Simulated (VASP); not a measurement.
# The band structure of AgI, by element

AgI in the hexagonal space group P6₃mc, with a = 4.598 Å and c = 7.514 Å. A TB-mBJ calculation by VASP (a plane-wave cutoff of 350 eV and 6 × 6 × 4 k-points). The size of the dots shows how much of each state lies on each element, as shares of the weight projected on atoms.

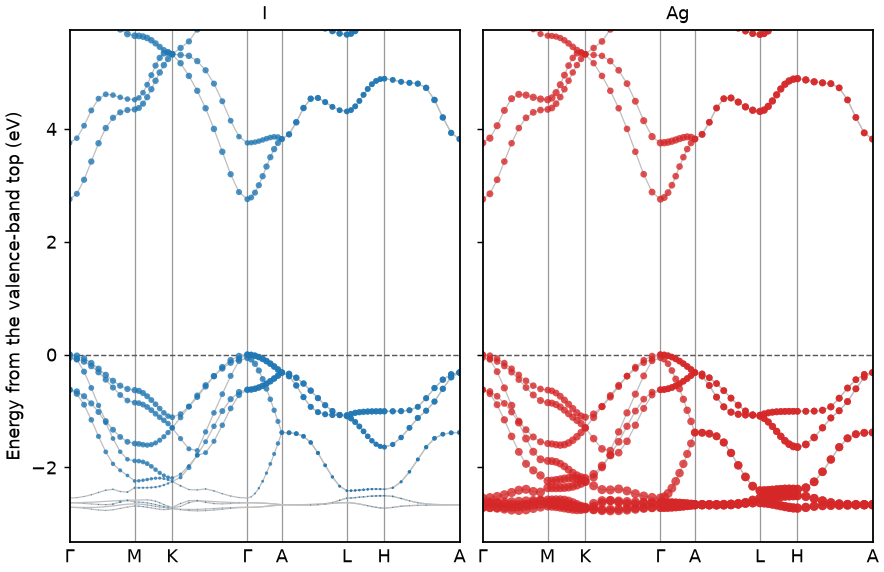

At the valence-band top, at Γ, 51 % of the weight lies on Ag and 49 % on I. At the conduction-band bottom, at Γ, 58 % of the weight lies on Ag and 42 % on I. Both band edges lie at Γ on this path. The gap is 2.75 eV and direct on this path, to within 0.01 eV. The run leaves out spin–orbit coupling, which for I splits and shifts bands noticeably.

Measured cost: 57 s on 8 MPI ranks of Intel Xeon 6975P-C (Granite Rapids), shared host (VASP, SCF and bands, TB-mBJ, AgI, 4 atoms, k-mesh 6×6×4, cutoff 350 eV).
